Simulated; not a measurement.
# Relaxation around Si on the Ga site in GaP

Si on the Ga site in GaP, a crystal with space group F4̄3m: charge state +1, in a supercell of 54 atoms. The atoms were relaxed with r²SCAN.

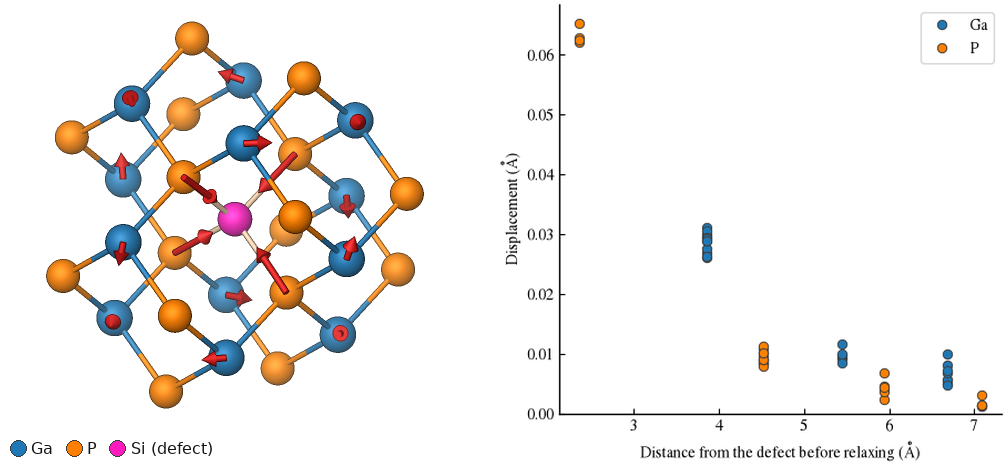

Left: the surroundings of the defect before relaxing, with arrows 23 times as long as the displacements. Right: how far each other atom moves.

The nearest neighbours of the Si atom are four P. Their distance from it shrinks from 2.36 to 2.30 Å on average. The largest displacement of another atom is 0.07 Å; beyond 5.8 Å, half the shortest distance between a defect and its periodic image, no atom moves by more than 0.01 Å.

Measured cost: 5.8 min on 4 threads of Arm Neoverse V2, shared host (relaxation of atoms, r2SCAN, Ga26SiP27, 54 atoms, charge +1, k-mesh 2×2×2, cutoff 500 eV).
